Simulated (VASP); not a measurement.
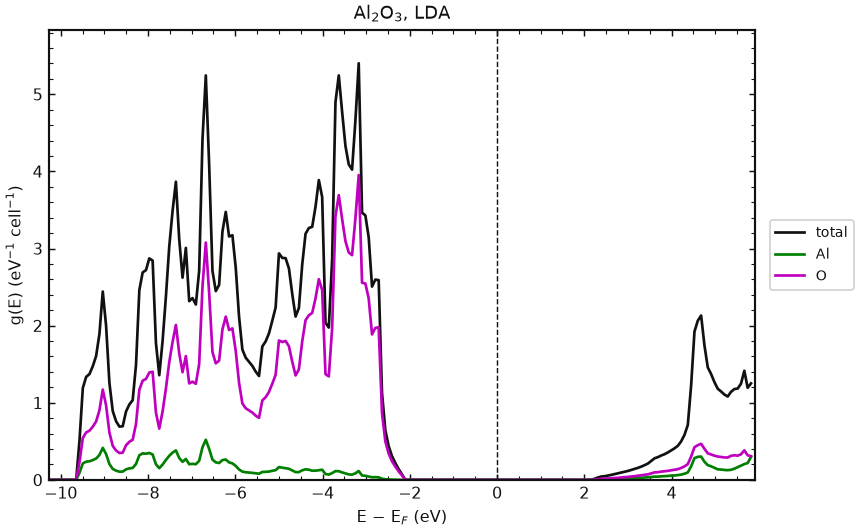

Density of states of Al2O3, space group R3m, 5 atoms in the primitive cell. VASP 6.6.1; LDA, VASP PAW LDA potentials, recommended, no spin polarisation, no spin-orbit coupling, 10×10×10 k mesh in the self-consistent step, Gaussian smearing of 0.02 eV. Energies are counted from the Fermi level, put mid-gap where there is a gap. The partial curves are resolved by atom and angular momentum inside the PAW spheres; the rest of the total lies between the spheres.

There is a gap; over the k points computed it is 4.22 eV. By projected weight, the top eV of the valence band is O almost alone (inside the spheres).

The density of states was taken on a 15×15×15 mesh with tetrahedron occupations. Measurements of this composition are mostly on another form, of space group No. 167.

Timing: the VASP run behind this (5 atoms in its input) took 4.3 min (wall time) on one MPI rank of Intel Xeon 6975P-C (Granite Rapids). Command: `mpirun -np 1 vasp_std > vasp.out`. The host was shared with other jobs, which can slow a run.
